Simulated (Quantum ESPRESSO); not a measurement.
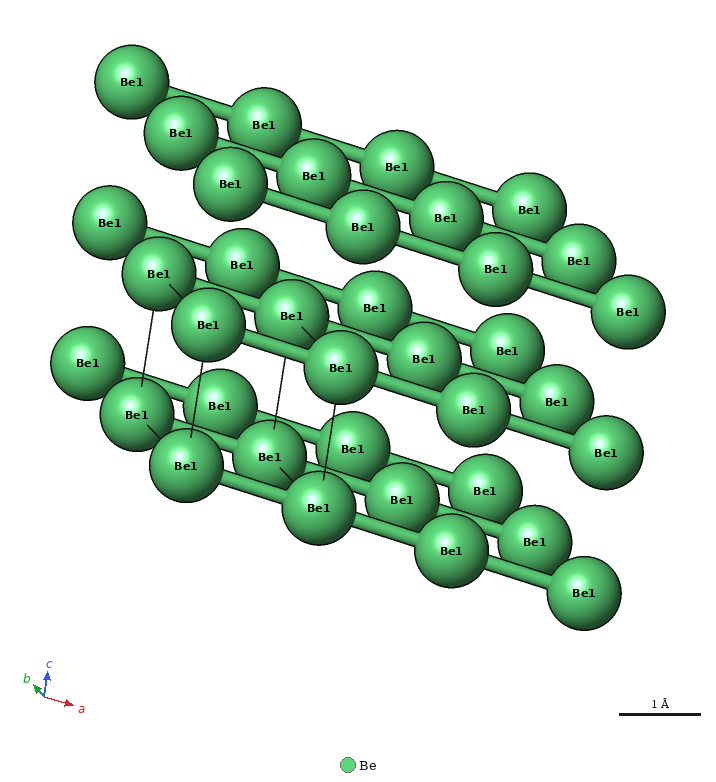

**Figure 1.** The input geometry (ball-and-stick view of the cell of the calculation, set on other vectors, repeated 3 × 2 × 2, seen slightly off an axis; atoms are numbered from 1 in the order of the input). An atom can appear more than once, as a periodic image. Near neighbours in the periodic cell (some may lie outside the picture): Be has 2 Be at 1.76 Å.

**Be: relaxation of cell and atoms (part 1 of 3)**

- system: Be (P-1, 1 atom in the cell)
- method: Kohn-Sham DFT of a periodic cell, PBEsol, GBRV 1.5 PBEsol, no spin polarisation (Quantum ESPRESSO 7.5)

The structure derives from a Materials Project entry.

Input file
```
&CONTROL
  calculation = 'vc-relax'
  prefix = 'pwscf'
  outdir = './tmp'
  pseudo_dir = './pseudo'
  tprnfor = .true.
  tstress = .true.
  disk_io = 'low'
  nstep = 40
  forc_conv_thr = 0.0004
  etot_conv_thr = 1d-05
/
&SYSTEM
  ibrav = 0
  nat = 1
  ntyp = 1
  ecutwfc = 45
  ecutrho = 360
  nbnd = 7
  occupations = 'smearing'
  smearing = 'mp'
  degauss = 0.00999582
/
&ELECTRONS
  conv_thr = 2d-10
  electron_maxstep = 120
  mixing_beta = 0.5
/
&IONS
  ion_dynamics = 'bfgs'
/
&CELL
  cell_dynamics = 'bfgs'
  press = 0
  press_conv_thr = 0.3
/
ATOMIC_SPECIES
Be     9.0122 be_pbesol_v1.4.uspp.F.UPF
CELL_PARAMETERS angstrom
  -1.2673404200    1.4898376600    1.3837925400
   1.4336880500   -1.1484895500    1.2087920500
   1.0607331400    0.9418822600   -1.0424444200
ATOMIC_POSITIONS angstrom
Be     0.0000000000    0.0000000000    0.0000000000
K_POINTS automatic
11 12 14 0 0 0
```

Command:
```bash
OMP_NUM_THREADS=1 pw.x -in pw.in > pw.out
```

Log
```
This program is part of the open-source Quantum ESPRESSO suite
     for quantum simulation of materials; please cite
         "P. Giannozzi et al., J. Phys.:Condens. Matter 21 395502 (2009);
         "P. Giannozzi et al., J. Phys.:Condens. Matter 29 465901 (2017);
         "P. Giannozzi et al., J. Chem. Phys. 152 154105 (2020);
          URL
     in publications or presentations arising from this work. More details at

     Message from routine setup:
     using ibrav=0 with symmetry is DISCOURAGED, use correct ibrav instead

     G-vector sticks info
     --------------------
     sticks:   dense  smooth     PW     G-vecs:    dense   smooth      PW
     Sum         501     249    103                 5917     2089     551

     Using Slab Decomposition

     bravais-lattice index     =            0
     lattice parameter (alat)  =       4.5277  a.u.
     unit-cell volume          =      51.4016 (a.u.)^3
     number of atoms/cell      =            1
     number of atomic types    =            1
     number of electrons       =         4.00
     number of Kohn-Sham states=            7
     kinetic-energy cutoff     =      45.0000  Ry
     charge density cutoff     =     360.0000  Ry
     scf convergence threshold =      2.0E-10
     mixing beta               =       0.5000
     number of iterations used =            8  plain     mixing
     energy convergence thresh.=      1.0E-05
     force convergence thresh. =      4.0E-04
     press convergence thresh. =      3.0E-01
     Exchange-correlation= SLA  PW   PSX  PSC
                           (   1   4  10   8   0   0   0)
     nstep                     =           40

     celldm(1)=   4.527718  celldm(2)=   0.000000  celldm(3)=   0.000000
     celldm(4)=   0.000000  celldm(5)=   0.000000  celldm(6)=   0.000000

     crystal axes: (cart. coord. in units of alat)
               a(1) = (  -0.528948   0.621811   0.577551 )
               a(2) = (   0.598376  -0.479343   0.504511 )
               a(3) = (   0.442716   0.393112  -0.435083 )

     reciprocal axes: (cart. coord. in units 2 pi/alat)
               b(1) = (  0.018464  0.873447  0.807975 )
               b(2) = (  0.898517 -0.046146  0.872585 )
               b(3) = (  1.066406  1.105947 -0.214036 )

     PseudoPot. # 1 for Be read from file:
     be_pbesol_v1.4.uspp.F.UPF
     Pseudo is Ultrasoft, Zval =  4.0
     Generated by new atomic code, or converted to UPF format
     Using radial grid of  769 points,  6 beta functions with:
                l(1) =   0
                l(2) =   0
                l(3) =   0
                l(4) =   1
                l(5) =   1
                l(6) =   2
     Q(r) pseudized with 10 coefficients,  rinner =    1.000   1.000   1.000
                                                       1.000   1.000

     atomic species   valence    mass     pseudopotential
     Be                4.00     9.01220     Be( 1.00)

      2 Sym. Ops., with inversion, found

   Cartesian axes

     site n.     atom                  positions (alat units)
         1        Be     tau(   1) = (   0.0000000   0.0000000   0.0000000  )

     number of k points=   926  Methfessel-Paxton smearing, width (Ry)=  0.0100

     Number of k-points >= 100: set verbosity='high' to print them.

     Dense  grid:     5917 G-vectors     FFT dimensions: (  27,  25,  24)

     Smooth grid:     2089 G-vectors     FFT dimensions: (  20,  18,  15)

     Initial potential from superposition of free atoms

     starting charge       3.9998, renormalised to       4.0000
     Starting wfcs are    5 randomized atomic wfcs +    2 random wfcs

     Self-consistent Calculation

     iteration #  1     ecut=    45.00 Ry     beta= 0.50
     Davidson diagonalization with overlap
     ethr =  1.00E-02,  avg # of iterations =  5.0

     Threshold (ethr) on eigenvalues was too large:
     Diagonalizing with lowered threshold

     Davidson diagonalization with overlap
     ethr =  1.07E-04,  avg # of iterations =  1.6

     total energy              =     -28.03633645 Ry
     estimated scf accuracy    <       0.00429992 Ry

     iteration #  2     ecut=    45.00 Ry     beta= 0.50
     Davidson diagonalization with overlap
     ethr =  1.07E-04,  avg # of iterations =  1.0

     total energy              =     -28.03616521 Ry
     estimated scf accuracy    <       0.00084279 Ry

     iteration #  3     ecut=    45.00 Ry     beta= 0.50
     Davidson diagonalization with overlap
     ethr =  2.11E-05,  avg # of iterations =  1.1

     total energy              =     -28.03619117 Ry
     estimated scf accuracy    <       0.00000177 Ry

     iteration #  4     ecut=    45.00 Ry     beta= 0.50
     Davidson diagonalization with overlap
     ethr =  4.42E-08,  avg # of iterations =  1.7

     total energy              =     -28.03619135 Ry
     estimated scf accuracy    <       0.00000002 Ry

     iteration #  5     ecut=    45.00 Ry     beta= 0.50
     Davidson diagonalization with overlap
     ethr =  5.37E-10,  avg # of iterations =  2.0

     total energy              =     -28.03619136 Ry
     estimated scf accuracy    <          9.3E-10 Ry

     iteration #  6     ecut=    45.00 Ry     beta= 0.50
     Davidson diagonalization with overlap
     ethr =  2.32E-11,  avg # of iterations =  1.6

     End of self-consistent calculation

     Number of k-points >= 100: set verbosity='high' to print the bands.

     the Fermi energy is     8.7365 ev

!    total energy              =     -28.03619136 Ry
     estimated scf accuracy    <          6.1E-12 Ry
     smearing contrib. (-TS)   =       0.00001440 Ry
     internal energy E=F+TS    =     -28.03620576 Ry

     The total energy is F=E-TS. E is the sum of the following terms:
     one-electron contribution =     -15.49750279 Ry
     hartree contribution      =       4.67795106 Ry
     xc contribution           =      -5.00053167 Ry
     ewald contribution        =     -12.21612236 Ry

     convergence has been achieved in   6 iterations

     Forces acting on atoms (cartesian axes, Ry/au):

     atom    1 type  1   force =     0.00000000    0.00000000    0.00000000

     Total force =     0.000000     Total SCF correction =     0.000000

     Computing stress (Cartesian axis) and pressure

          total   stress  (Ry/bohr**3)                   (kbar)     P=      230.36
   0.00137354   0.00380511  -0.00383557          202.05      559.75     -564.23
   0.00380511   0.00154427  -0.00386933          559.75      227.17     -569.20
  -0.00383557  -0.00386933   0.00178000         -564.23     -569.20      261.85

     BFGS Geometry Optimization
     Energy error            =      1.3E-01 Ry
     Gradient error          =      0.0E+00 Ry/Bohr
     Cell gradient error     =      5.7E+02 kbar

     number of scf cycles    =   1
     number of bfgs steps    =   0

     enthalpy           new  =     -28.0361913562 Ry

     new trust radius        =       0.2054646532 bohr
     new conv_thr            =       0.0000000002 Ry

     new unit-cell volume =     56.29299 a.u.^3 (     8.34176 Ang^3 )
     density =      1.79400 g/cm^3

CELL_PARAMETERS (angstrom)
  -1.301824553   1.292937446   1.422778774
   1.257755202  -1.173375767   1.236205271
   1.286715356   1.179989559  -1.281657364

ATOMIC_POSITIONS (angstrom)
Be               0.0000000000        0.0000000000        0.0000000000

     NEW-OLD atomic charge density approx. for the potential
     New effective cutoffs (rho, wfc):  403.92   50.75

     Self-consistent Calculation

     iteration #  1     ecut=    45.00 Ry     beta= 0.50
     Davidson diagonalization with overlap
     c_bands:  1 eigenvalues not converged
     ethr =  1.00E-06,  avg # of iterations =  6.9

     total energy              =     -28.08705685 Ry
     estimated scf accuracy    <       0.00283484 Ry

     iteration #  2     ecut=    45.00 Ry     beta= 0.50
     Davidson diagonalization with overlap
     ethr =  7.09E-05,  avg # of iterations =  1.0

     total energy              =     -28.08697858 Ry
     estimated scf accuracy    <       0.00058590 Ry

     iteration #  3     ecut=    45.00 Ry     beta= 0.50
     Davidson diagonalization with overlap
     ethr =  1.46E-05,  avg # of iterations =  1.0

     total energy              =     -28.08698964 Ry
     estimated scf accuracy    <       0.00000062 Ry

     iteration #  4     ecut=    45.00 Ry     beta= 0.50
     Davidson diagonalization with overlap
     ethr =  1.54E-08,  avg # of iterations =  1.0

     total energy              =     -28.08698964 Ry
     estimated scf accuracy    <       0.00000002 Ry

     iteration #  5     ecut=    45.00 Ry     beta= 0.50
     Davidson diagonalization with overlap
     ethr =  5.70E-10,  avg # of iterations =  1.1

     total energy              =     -28.08698965 Ry
     estimated scf accuracy    <          4.1E-10 Ry

     iteration #  6     ecut=    45.00 Ry     beta= 0.50
     Davidson diagonalization with overlap
     ethr =  1.02E-11,  avg # of iterations =  1.5

     End of self-consistent calculation

     Number of k-points >= 100: set verbosity='high' to print the bands.

     the Fermi energy is     8.6352 ev

!    total energy              =     -28.08698965 Ry
     estimated scf accuracy    <          4.7E-11 Ry
     smearing contrib. (-TS)   =      -0.00000683 Ry
     internal energy E=F+TS    =     -28.08698282 Ry

     The total energy is F=E-TS. E is the sum of the following terms:
     one-electron contribution =     -15.73452895 Ry
     hartree contribution      =       4.64105004 Ry
     xc contribution           =      -4.95003855 Ry
     ewald contribution        =     -12.04346536 Ry

     convergence has been achieved in   6 iterations

     Forces acting on atoms (cartesian axes, Ry/au):

     atom    1 type  1   force =     0.00000000    0.00000000    0.00000000

     Total force =     0.000000     Total SCF correction =     0.000000

     Computing stress (Cartesian axis) and pressure

          total   stress  (Ry/bohr**3)                   (kbar)     P=      -66.46
  -0.00066472  -0.00009718   0.00048786          -97.78      -14.30       71.77
  -0.00009718  -0.00014495  -0.00083324          -14.30      -21.32     -122.57
   0.00048786  -0.00083324  -0.00054565           71.77     -122.57      -80.27

     Energy error            =      5.1E-02 Ry
     Gradient error          =      0.0E+00 Ry/Bohr
     Cell gradient error     =      1.2E+02 kbar

     number of scf cycles    =   2
     number of bfgs steps    =   1

     enthalpy           old  =     -28.0361913562 Ry
     enthalpy           new  =     -28.0869896453 Ry

     CASE: enthalpy          _new < enthalpy          _old

     new trust radius        =       0.0525457955 bohr
     new conv_thr            =            2.0E-12 Ry

     new unit-cell volume =     54.24008 a.u.^3 (     8.03755 Ang^3 )
     density =      1.86190 g/cm^3

CELL_PARAMETERS (angstrom)
  -1.266213854   1.251650065   1.348312403
   1.241656939  -1.201443729   1.266809371
   1.264876415   1.202141944  -1.282334047

ATOMIC_POSITIONS (angstrom)
Be               0.0000000000        0.0000000000        0.0000000000

     NEW-OLD atomic charge density approx. for the potential
     New effective cutoffs (rho, wfc):  435.85   54.55

     Self-consistent Calculation

     iteration #  1     ecut=    45.00 Ry     beta= 0.50
     Davidson diagonalization with overlap
     ethr =  1.00E-06,  avg # of iterations =  5.2

     total energy              =     -28.09013224 Ry
     estimated scf accuracy    <       0.00010299 Ry

     iteration #  2     ecut=    45.00 Ry     beta= 0.50
     Davidson diagonalization with overlap
     ethr =  2.57E-06,  avg # of iterations =  1.0

     total energy              =     -28.09012930 Ry
     estimated scf accuracy    <       0.00002203 Ry

     iteration #  3     ecut=    45.00 Ry     beta= 0.50
     Davidson diagonalization with overlap
     ethr =  5.51E-07,  avg # of iterations =  1.0

     total energy              =     -28.09012967 Ry
     estimated scf accuracy    <       0.00000001 Ry

     iteration #  4     ecut=    45.00 Ry     beta= 0.50
     Davidson diagonalization with overlap
     ethr =  2.86E-10,  avg # of iterations =  1.8

     total energy              =     -28.09012967 Ry
     estimated scf accuracy    <          1.8E-10 Ry

     iteration #  5     ecut=    45.00 Ry     beta= 0.50
     Davidson diagonalization with overlap
     ethr =  4.54E-12,  avg # of iterations =  2.3

     total energy              =     -28.09012967 Ry
     estimated scf accuracy    <          1.2E-11 Ry

     iteration #  6     ecut=    45.00 Ry     beta= 0.50
     Davidson diagonalization with overlap
     ethr =  3.11E-13,  avg # of iterations =  1.3

     End of self-consistent calculation

     Number of k-points >= 100: set verbosity='high' to print the bands.

     the Fermi energy is     9.3371 ev

!    total energy              =     -28.09012967 Ry
     estimated scf accuracy    <          1.5E-14 Ry
     smearing contrib. (-TS)   =      -0.00001902 Ry
     internal energy E=F+TS    =     -28.09011065 Ry

     The total energy is F=E-TS. E is the sum of the following terms:
     one-electron contribution =     -15.50992844 Ry
     hartree contribution      =       4.58943687 Ry
     xc contribution           =      -4.96425373 Ry
     ewald contribution        =     -12.20536536 Ry

     convergence has been achieved in   6 iterations

     Forces acting on atoms (cartesian axes, Ry/au):

     atom    1 type  1   force =     0.00000000    0.00000000    0.00000000

     Total force =     0.000000     Total SCF correction =     0.000000

     Computing stress (Cartesian axis) and pressure

          total   stress  (Ry/bohr**3)                   (kbar)     P=      -43.96
  -0.00036001  -0.00007372   0.00019559          -52.96      -10.84       28.77
  -0.00007372  -0.00003814  -0.00041978          -10.84       -5.61      -61.75
   0.00019559  -0.00041978  -0.00049839           28.77      -61.75      -73.32

     Energy error            =      3.1E-03 Ry
     Gradient error          =      0.0E+00 Ry/Bohr
     Cell gradient error     =      7.3E+01 kbar

     number of scf cycles    =   3
     number of bfgs steps    =   2

     enthalpy           old  =     -28.0869896453 Ry
     enthalpy           new  =     -28.0901296719 Ry

     CASE: enthalpy          _new < enthalpy          _old

     new trust radius        =       0.0586457439 bohr
     new conv_thr            =            2.0E-12 Ry

     new unit-cell volume =     51.75333 a.u.^3 (     7.66905 Ang^3 )
     density =      1.95136 g/cm^3
```

Cost: the PBEsol cell relaxation behind this took 73 s of wall time on one thread of Intel Xeon 6975P-C (Granite Rapids). The host was shared with other jobs, which can slow a run.
